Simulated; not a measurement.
Phonon calculation of NaHF2

System: NaHF2 (R-3m, 4 atoms in the cell).
Method: DFT, r2SCAN, PAW with the program's default frozen-core files, scalar-relativistic; harmonic phonons by finite displacements, no spin polarisation.

The structure derives from an entry of the Crystallography Open Database. It belongs to a series of runs on one base structure; here: zone-centre phonons by PAW under 4 GPa. Figures and captions count atoms from 1; the log counts them from 0 in places.

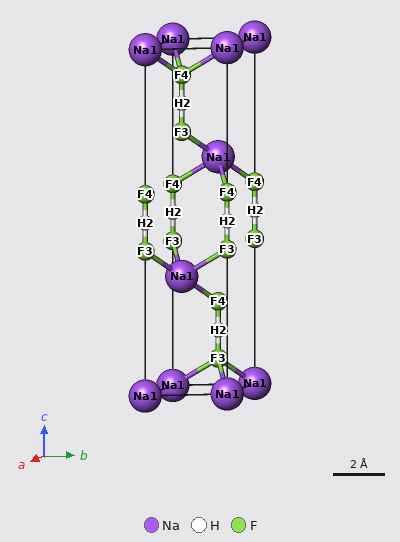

**Figure 1.** The structure (ball-and-stick view of the cell 3 times as large as that of the calculation, set on its symmetry axes, seen slightly off an axis; atoms are numbered from 1 in the order of the input). An atom can appear more than once, as a periodic image.

## The input
```yaml
crystal:
  lattice:
    - [1.63493456939, 0.94392991375, 4.56805100271]
    - [-1.63493456939, 0.94392991375, 4.56805100271]
    - [0.0, -1.88785982749, 4.56805100271]
  atoms:
    - { symbol: Na, position: [0.0, 0.0, 0.0] }
    - { symbol: H, position: [0.5, 0.5, 0.5] }
    - { symbol: F, position: [0.417763993968, 0.417763993968, 0.417763993968] }
    - { symbol: F, position: [0.582236006032, 0.582236006032, 0.582236006032] }
kpoints:
  mp_grid: { grid: [8, 8, 8] }
scf:
  occupations: { method: fixed }
hamiltonian:
  xc: r2scan
  pseudopotentials: { kind: paw }
phonons:
  supercell: [1, 1, 1]
```

Launched with:
```bash
dft run input.yaml --threads 1 --pin off --max-ram 3072MiB --backend cpu --events-out ev --progress --plain --runs-dir out
```

## The program's output
```
Engine: dft, x86_64-unknown-linux-gnu
Pseudopotentials: kind: paw
Pseudopotential: Na, paw, valence charge 9, recommended cutoff 500 eV (meta_gga), Na.paw
Pseudopotential: H, paw, valence charge 1, recommended cutoff 500 eV (meta_gga), H.paw
Pseudopotential: F, paw, valence charge 7, recommended cutoff 500 eV (meta_gga), F.paw
Functional definition: r2SCAN
  parameter k0 = 0.174
  parameter k1 = 0.065
  parameter a1 = 4.9479
  exchange = r2scan_x(k0 = k0, k1 = k1, a1 = a1)
  correlation = r2scan_c
Crystal: 4 atoms, lattice volume = 42.298 Å³
Basis set: ecut = 500 eV, 1043 PW (Γ), exchange–correlation on 400×400×400 points (1000 copies of the dense FFT grid, shifted against one another)
Bands: 16, of which v1, the nominal top of the filled ones, is band 12 counted from 1 (11 counted from 0)
Symmetry: 12 space group operations
k-points: 65 of 512
Non-local potential: Na, projectors of the file, l = 0: 3, l = 1: 2, l = 2: 1
Non-local potential: H, projectors of the file, l = 0: 2, l = 1: 1
Non-local potential: F, projectors of the file, l = 0: 2, l = 1: 2, l = 2: 1
PAW form: soft (Blöchl's): semilocal exchange-correlation on the pseudo side does not see the compensation charge
PAW frozen core: Na, regenerated for the run's functional (the file was generated under x = pbe(κ = 0.804, μ = 0.2195149727645171), c = pbe(β = 0.06672455060314922))
PAW frozen core: F, regenerated for the run's functional (the file was generated under x = pbe(κ = 0.804, μ = 0.2195149727645171), c = pbe(β = 0.06672455060314922))
PAW one-centre angular grid: Na, 302 points (default); XC on 339 of its mesh's 2595 points in the sphere
PAW one-centre angular grid: H, 302 points (default); XC on 160 Gauss nodes
PAW one-centre angular grid: F, 302 points (default); XC on 160 Gauss nodes
Initial density: superposition of atomic densities (neutral atoms: chi_scale 0, normalization atom), corrected by the library's trained network
Initial wavefunctions: pseudopotential atomic-orbital guess
Functional: x = r2scan, c = r2scan; τ floored in thin density (d = 2e-4 eV/Å³)
SCF iter   1: F=—  HF=-3127.723981 eV  |F-HF|=—  |Δ(HF+E_count)|=         —  Δρ=8.62e-3  dr2=2.00e-2  dr2_τ=8.78e-2  ethr=1.77e-3  ⟨swp⟩=4.2  Hψ=4897  notcnv=0  defer=111
preconditioner: auto → none  [insulator: Δε(μ)=8.379 eV  Ē_g=24.773 eV  n_scr=14 (ndim 8)  ℏωp=26.8 eV  f_vac=0.216  ε∞_Penn≈2.2]
SCF iter   2: F=—  HF=-3127.772510 eV  |F-HF|=—  |Δ(HF+E_count)|=   4.85e-2  Δρ=3.79e-3  dr2=1.49e-3  dr2_τ=6.70e-4  ethr=8.34e-5  ⟨swp⟩=3.0  Hψ=2577  notcnv=0  defer=130
SCF iter   3: F=—  HF=-3127.772823 eV  |F-HF|=—  |Δ(HF+E_count)|=   3.14e-4  Δρ=1.26e-3  dr2=3.16e-4  dr2_τ=6.21e-5  ethr=6.19e-6  ⟨swp⟩=2.9  Hψ=1908  notcnv=0  defer=130
SCF iter   4: F=—  HF=-3127.772887 eV  |F-HF|=—  |Δ(HF+E_count)|=   6.35e-5  Δρ=3.87e-4  dr2=1.52e-5  dr2_τ=4.03e-6  ethr=1.32e-6  ⟨swp⟩=3.0  Hψ=1869  notcnv=0  defer=130
SCF iter   5: F=—  HF=-3127.772894 eV  |F-HF|=—  |Δ(HF+E_count)|=   6.86e-6  Δρ=2.65e-5  dr2=7.22e-8  dr2_τ=3.83e-8  ethr=6.32e-8  ⟨swp⟩=2.0  Hψ=1495  notcnv=0  defer=3
SCF iter   6: F=—  HF=-3127.772892 eV  |F-HF|=—  |Δ(HF+E_count)|=   1.96e-6  Δρ=9.97e-6  dr2=9.24e-9  dr2_τ=4.76e-9  ethr=3.01e-10  ⟨swp⟩=2.3  Hψ=1827  notcnv=0
SCF iter   7: F=—  HF=-3127.772892 eV  |F-HF|=—  |Δ(HF+E_count)|=   2.02e-8  Δρ=7.89e-7  dr2=7.72e-11  dr2_τ=2.04e-11  ethr=3.85e-11  ⟨swp⟩=2.0  Hψ=1777  notcnv=0
SCF iter   8: F=-3127.772892 eV  HF=-3127.772892 eV  |F-HF|=1.36e-12  |Δ(HF+E_count)|=  1.36e-11  Δρ=7.79e-8  dr2=7.88e-13  dr2_τ=1.46e-13  ethr=1.00e-12  ⟨swp⟩=5.5  Hψ=4296  notcnv=0
SCF 1 converged in 8 iterations: F = -3127.772892 eV  dr2 = 7.88e-13
  greatest PAW one-centre occupation: 1.000 electrons in one spin orbital (limit 2), on the Na atom at site 0 (counted from 0), in its partial waves of l = 0
Initial density: handed on by an earlier stage of this run
Initial wavefunctions: those handed on with the density
iter 1 solved again at ethr=1.00e-12 eV; its pass at ethr=3.10e-3 eV (dr2=8.80e-13 eV) is discarded
SCF iter   1: F=—  HF=-3127.772892 eV  |F-HF|=—  |Δ(HF+E_count)|=         —  Δρ=7.79e-8  dr2=7.86e-13  dr2_τ=1.46e-13  ethr=1.00e-12  ⟨swp⟩=2.1  Hψ=4934  notcnv=0
preconditioner: auto → none  [insulator: Δε(μ)=8.166 eV  Ē_g=24.473 eV  n_scr=14 (ndim 8)  ℏωp=26.8 eV  f_vac=0.227  ε∞_Penn≈2.2]
SCF iter   2: F=-3127.772892 eV  HF=-3127.772892 eV  |F-HF|=9.09e-13  |Δ(HF+E_count)|=  4.09e-12  Δρ=3.06e-8  dr2=1.24e-13  dr2_τ=3.28e-14  ethr=1.00e-12  ⟨swp⟩=3.7  Hψ=2885  notcnv=0
SCF 2 converged in 2 iterations: F = -3127.772892 eV  dr2 = 1.24e-13
Symmetry: 2 space group operations
k-points: 150 of 512 (time reversal used)
iter 1 solved again at ethr=1.79e-8 eV; its pass at ethr=3.10e-3 eV (dr2=4.29e-6 eV) is discarded
SCF iter   1: F=—  HF=-3127.772872 eV  |F-HF|=—  |Δ(HF+E_count)|=         —  Δρ=5.23e-5  dr2=8.57e-7  dr2_τ=1.68e-7  ethr=1.79e-8  ⟨swp⟩=3.0  Hψ=12916  notcnv=0  defer=169
SCF iter   2: F=—  HF=-3127.772877 eV  |F-HF|=—  |Δ(HF+E_count)|=   4.94e-6  Δρ=2.30e-5  dr2=1.15e-7  dr2_τ=2.21e-8  ethr=3.57e-9  ⟨swp⟩=2.0  Hψ=4048  notcnv=0  defer=139
SCF iter   3: F=—  HF=-3127.772877 eV  |F-HF|=—  |Δ(HF+E_count)|=   3.35e-8  Δρ=9.90e-6  dr2=2.41e-8  dr2_τ=4.25e-9  ethr=4.79e-10  ⟨swp⟩=2.0  Hψ=3552  notcnv=0  defer=139
SCF iter   4: F=—  HF=-3127.772877 eV  |F-HF|=—  |Δ(HF+E_count)|=   1.93e-8  Δρ=2.34e-6  dr2=8.47e-10  dr2_τ=2.10e-10  ethr=1.01e-10  ⟨swp⟩=2.2  Hψ=3539  notcnv=0  defer=139
SCF iter   5: F=—  HF=-3127.772877 eV  |F-HF|=—  |Δ(HF+E_count)|=   2.14e-9  Δρ=6.92e-7  dr2=5.79e-11  dr2_τ=5.25e-12  ethr=3.53e-12  ⟨swp⟩=2.1  Hψ=4060  notcnv=0  defer=139
SCF iter   6: F=-3127.772877 eV  HF=-3127.772877 eV  |F-HF|=1.36e-12  |Δ(HF+E_count)|=  2.23e-11  Δρ=1.88e-7  dr2=3.75e-12  dr2_τ=3.50e-13  ethr=1.00e-12  ⟨swp⟩=5.6  Hψ=9424  notcnv=0
SCF 3 converged in 6 iterations: F = -3127.772877 eV  dr2 = 3.75e-12
iter 1 solved again at ethr=3.56e-8 eV; its pass at ethr=3.10e-3 eV (dr2=8.55e-6 eV) is discarded
SCF iter   1: F=—  HF=-3127.772871 eV  |F-HF|=—  |Δ(HF+E_count)|=         —  Δρ=1.76e-4  dr2=7.87e-6  dr2_τ=1.20e-6  ethr=3.56e-8  ⟨swp⟩=2.0  Hψ=11843  notcnv=0  defer=189
SCF iter   2: F=—  HF=-3127.772872 eV  |F-HF|=—  |Δ(HF+E_count)|=   1.08e-6  Δρ=1.12e-4  dr2=1.97e-6  dr2_τ=3.27e-7  ethr=3.28e-8  ⟨swp⟩=2.0  Hψ=3295  notcnv=0  defer=94
SCF iter   3: F=—  HF=-3127.772872 eV  |F-HF|=—  |Δ(HF+E_count)|=   7.88e-8  Δρ=4.30e-5  dr2=3.26e-7  dr2_τ=5.19e-8  ethr=8.22e-9  ⟨swp⟩=2.0  Hψ=3466  notcnv=0
SCF iter   4: F=—  HF=-3127.772872 eV  |F-HF|=—  |Δ(HF+E_count)|=   9.98e-8  Δρ=6.88e-6  dr2=5.20e-9  dr2_τ=1.15e-9  ethr=1.36e-9  ⟨swp⟩=2.0  Hψ=3314  notcnv=0
SCF iter   5: F=—  HF=-3127.772872 eV  |F-HF|=—  |Δ(HF+E_count)|=   5.42e-9  Δρ=7.67e-7  dr2=1.16e-10  dr2_τ=1.98e-11  ethr=2.17e-11  ⟨swp⟩=2.0  Hψ=4044  notcnv=0
SCF iter   6: F=-3127.772872 eV  HF=-3127.772872 eV  |F-HF|=9.09e-13  |Δ(HF+E_count)|=  1.82e-12  Δρ=1.42e-7  dr2=2.82e-12  dr2_τ=3.92e-13  ethr=1.00e-12  ⟨swp⟩=4.4  Hψ=10963  notcnv=0
SCF 4 converged in 6 iterations: F = -3127.772872 eV  dr2 = 2.82e-12
iter 1 solved again at ethr=1.64e-8 eV; its pass at ethr=3.10e-3 eV (dr2=3.93e-6 eV) is discarded
SCF iter   1: F=—  HF=-3127.772863 eV  |F-HF|=—  |Δ(HF+E_count)|=         —  Δρ=1.42e-4  dr2=4.63e-6  dr2_τ=1.02e-6  ethr=1.64e-8  ⟨swp⟩=3.2  Hψ=13353  notcnv=0  defer=271
preconditioner: auto → none  [insulator: Δε(μ)=8.168 eV  Ē_g=24.476 eV  n_scr=14 (ndim 8)  ℏωp=26.8 eV  f_vac=0.227  ε∞_Penn≈2.2]
SCF iter   2: F=—  HF=-3127.772866 eV  |F-HF|=—  |Δ(HF+E_count)|=   3.44e-6  Δρ=7.70e-5  dr2=8.63e-7  dr2_τ=1.55e-7  ethr=1.64e-8  ⟨swp⟩=2.2  Hψ=3833  notcnv=0  defer=123
SCF iter   3: F=—  HF=-3127.772865 eV  |F-HF|=—  |Δ(HF+E_count)|=   6.20e-7  Δρ=3.11e-5  dr2=1.47e-7  dr2_τ=2.62e-8  ethr=3.60e-9  ⟨swp⟩=2.0  Hψ=3540  notcnv=0
SCF iter   4: F=—  HF=-3127.772866 eV  |F-HF|=—  |Δ(HF+E_count)|=   6.43e-8  Δρ=6.32e-6  dr2=5.52e-9  dr2_τ=1.53e-9  ethr=6.11e-10  ⟨swp⟩=2.0  Hψ=3299  notcnv=0
SCF iter   5: F=—  HF=-3127.772866 eV  |F-HF|=—  |Δ(HF+E_count)|=   5.16e-9  Δρ=2.25e-6  dr2=7.78e-10  dr2_τ=1.38e-10  ethr=2.30e-11  ⟨swp⟩=2.0  Hψ=4050  notcnv=0
SCF iter   6: F=—  HF=-3127.772866 eV  |F-HF|=—  |Δ(HF+E_count)|=  2.91e-10  Δρ=5.40e-7  dr2=4.66e-11  dr2_τ=8.82e-12  ethr=3.24e-12  ⟨swp⟩=2.0  Hψ=3976  notcnv=0
SCF iter   7: F=-3127.772866 eV  HF=-3127.772866 eV  |F-HF|=1.82e-12  |Δ(HF+E_count)|=  2.50e-11  Δρ=1.03e-7  dr2=1.28e-12  dr2_τ=3.21e-13  ethr=1.00e-12  ⟨swp⟩=5.7  Hψ=9557  notcnv=0
SCF 5 converged in 7 iterations: F = -3127.772866 eV  dr2 = 1.28e-12
iter 1 solved again at ethr=6.20e-12 eV; its pass at ethr=3.10e-3 eV (dr2=1.49e-9 eV) is discarded
SCF iter   1: F=—  HF=-3127.772864 eV  |F-HF|=—  |Δ(HF+E_count)|=         —  Δρ=6.00e-6  dr2=1.14e-9  dr2_τ=5.05e-8  ethr=6.20e-12  ⟨swp⟩=2.8  Hψ=12588  notcnv=0  defer=150
preconditioner: auto → none  [insulator: Δε(μ)=8.165 eV  Ē_g=24.471 eV  n_scr=14 (ndim 8)  ℏωp=26.8 eV  f_vac=0.227  ε∞_Penn≈2.2]
SCF iter   2: F=—  HF=-3127.772864 eV  |F-HF|=—  |Δ(HF+E_count)|=   1.75e-8  Δρ=3.02e-6  dr2=2.93e-10  dr2_τ=2.49e-10  ethr=4.76e-12  ⟨swp⟩=2.0  Hψ=4050  notcnv=0  defer=150
SCF iter   3: F=—  HF=-3127.772864 eV  |F-HF|=—  |Δ(HF+E_count)|=  5.28e-10  Δρ=6.38e-7  dr2=9.95e-11  dr2_τ=1.19e-11  ethr=1.22e-12  ⟨swp⟩=2.0  Hψ=3979  notcnv=0  defer=150
SCF iter   4: F=-3127.772864 eV  HF=-3127.772864 eV  |F-HF|=1.82e-12  |Δ(HF+E_count)|=  2.14e-11  Δρ=1.30e-7  dr2=1.71e-12  dr2_τ=1.23e-12  ethr=1.00e-12  ⟨swp⟩=4.7  Hψ=10785  notcnv=0
SCF 6 converged in 4 iterations: F = -3127.772864 eV  dr2 = 1.71e-12
SCF converged after 2 iterations
Free energy (F): -3127.772892 eV
Harris-Foulkes:  -3127.772892 eV  (|F-HF|=9.09e-13)
Internal energy: -3127.772892 eV  (E = F + TS)
E sigma→0 (E₀):  -3127.772892 eV
Fermi energy:    -1.557745 eV
--- Per-component energies (eV) ---
  E_band       = -346.347344
  E_kinetic    = 553.531320
  E_local      = -2582.450428  (includes V_loc(G=0)·N_el)
  E_nonlocal   = 263.596442
  E_hartree    = 945.501905
  E_xc         = -205.277460
  E_vxc        = -302.656616  (∫ρ·V_xc dr)
  E_paw        = -674.739882  (= ΣΔE_a)
  E_vpaw       = -192.690252  (= ΣTr[D̂ρ^β])
  E_aug_tail   = 0.001921  (compensation charges beyond the density's cutoff)
  E_vtau       = 23.316451  (kinetic-family band-sum trace: ∫τ·v_τ [+ j·A + Jᵃ·Aᵃ] dr)
  E_ewald      = -1427.847660
  E_core_change = -0.089050  (= ΣΔE_core)
  E_smearing   = -0.000000  (= −TS)
  E_closure    = 0.000000  (closes the sum)
  Σ components = -3127.772892   (vs F -3127.772892, Δ=0.00e0)
--- Forces (eV/Å), atoms counted from 1 ---
  atom   1  Na     0.00000000     0.00000000    -0.00000000
  atom   2  H      0.00000000     0.00000000     0.00000000
  atom   3  F      0.00000000     0.00000000     0.00047876
  atom   4  F      0.00000000    -0.00000000    -0.00047876
  max |Σ_I F_I| component: 5.78e-19 eV/Å
--- Band table (eV; the first three rows and the last of 65) ---
  k-point 0: bands = ["-49.6828", "-23.4124", "-22.2267", "-20.0743", "-20.0743", "-19.8808", "-6.8678", "-2.0580", "-2.0580", "-1.8052", "-1.8052", "-1.7030", "6.6087", "13.1754", "14.2640", "17.7250"]
  k-point 1: bands = ["-49.6814", "-23.4097", "-22.1970", "-20.0787", "-20.0688", "-19.9096", "-6.8024", "-2.2915", "-2.0933", "-1.9295", "-1.8197", "-1.6815", "7.0836", "13.3064", "14.4467", "17.5884"]
  k-point 2: bands = ["-49.6782", "-23.4034", "-22.1220", "-20.0894", "-20.0623", "-19.9756", "-6.6408", "-2.7989", "-2.1768", "-2.1069", "-1.8551", "-1.7480", "8.2925", "13.4917", "14.9527", "15.9883"]
  k-point 64: bands = ["-49.6827", "-23.3937", "-22.2022", "-20.0743", "-20.0743", "-19.9778", "-6.1685", "-2.7644", "-2.2860", "-2.2860", "-1.5577", "-1.5577", "8.2402", "9.9120", "16.3762", "19.2115"]
--- Phonons: 4 displaced members + reference (amplitude 0.0025 Å, Σ member SCF iterations 23) ---
  symmetry images taken by strict's conditions (phonons.symmetry_images: auto; settled by no image being taken that strict refuses)
  ASR residual: 1.203e-3 → 0.000e0 eV/Å²; symmetrization residual: 3.352e-4 eV/Å²
  largest component of a force at the reference: 4.8e-4 eV/Å
  ASR residual per site (eV/Å²): 1.20e-3 7.93e-4 5.79e-4 5.79e-4
  Γ frequencies (cm⁻¹): 0.00 0.00 0.00 183.24 183.24 267.29 295.66 295.66 695.84 1168.76 1168.76 1575.75
  density of states and harmonic sums: on the 22×22×22 q-mesh, interpolated from the force constants of a 1×1×1 supercell (no non-analytic term)
  largest difference from the sums on the solved wave vectors: F 4.61e-1 eV, S 7.20e-4 and C_V 2.58e-4 eV/K
  zero-point energy: 0.381255 eV/cell   skipped modes (ω ≤ 0): 3   left out of the sums: 2.35e-5 of the cell's modes: C_V's classical limit lies that fraction below 3 k_B per atom; for a crystal, a wire or a layer, F and S can be off by more, and a phonons.interpolated_qmesh denser along its periods is the remedy for the sampling
```

## Key numbers

| quantity | value |
| --- | --- |
| outcome | converged |
| space group (tolerance 0.01 Å) | R-3m (166) |
| electrons treated | 24 |
| free energy | −3127.7729 eV |
| Fermi energy | −1.558 eV |
| gap on the k-point mesh | 8.17 eV |
| largest force (length of the vector) | under 0.001 eV/Å |
| hardware | 1 thread of Intel Xeon (Granite Rapids), 64 GiB of memory available, shared host |
| wall time | 12 min |
| peak memory | 2.7 GiB |
